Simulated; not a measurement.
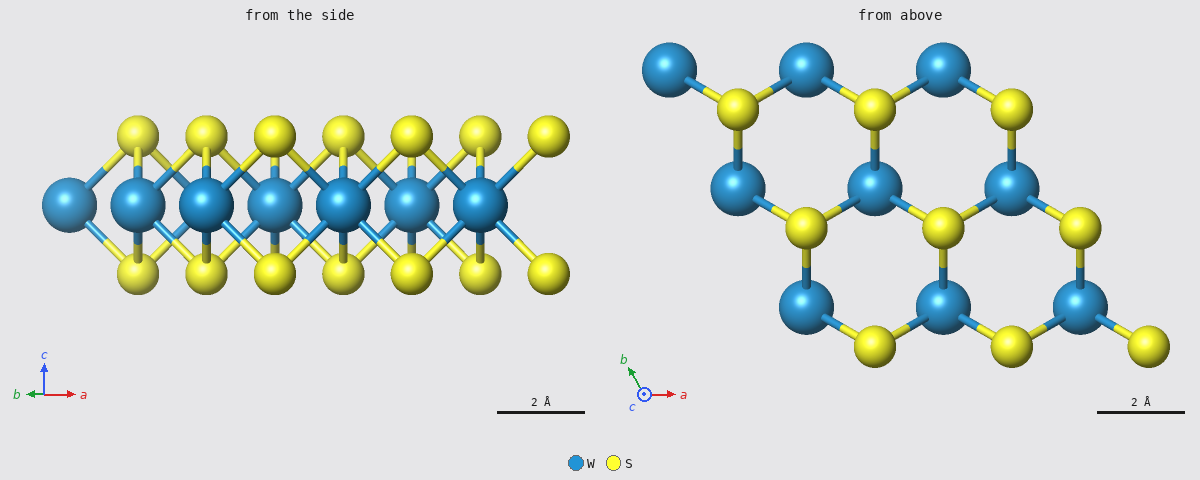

A ball-and-stick picture of a periodic sheet, seen from the side and from above. The surface normal points up in side views; the vacuum is left out. 3×3 cells are drawn in the plane, with atoms at the edges repeated.

The cell holds 1 W, 2 S.

Which atoms form the outer planes?

The top face ends in S, the bottom face in S. The two faces are alike.

Read the thickness off the scale bar.

About 3.2 Å from the lowest to the highest atom.

Name the atomic layers in order from the top face down.

Three planes: S / W / S.

How is it built?

The W atoms are each bonded to six S in a trigonal prismatic arrangement at about 2.4 Å. S bonds to three W in a trigonal pyramidal arrangement at about 2.4 Å. Not all metal-metal contacts are counted. The bonds build WS2 layers parallel to the surface.

Provenance: a structure listed in the Materials Project. The cell was then strained or its atoms displaced on purpose. The program was used for an electronic-structure calculation on it.

At this level of theory the run's own cell isn't at rest (forces up to 0.9 eV/Å), so its distances can differ from those at equilibrium, the more so the softer the solid.

Cost: the PBEsol+D3(BJ) single point behind this (3 atoms in its input) took 9.5 s on one thread of Arm Neoverse V1, with a peak memory of 0.36 GiB. Launch command: `dft run input.yaml --threads 1 --pin off --max-ram 2560MiB --backend cpu --events-out ev --progress --plain --runs-dir out`. The host was shared, and the program was a development build.
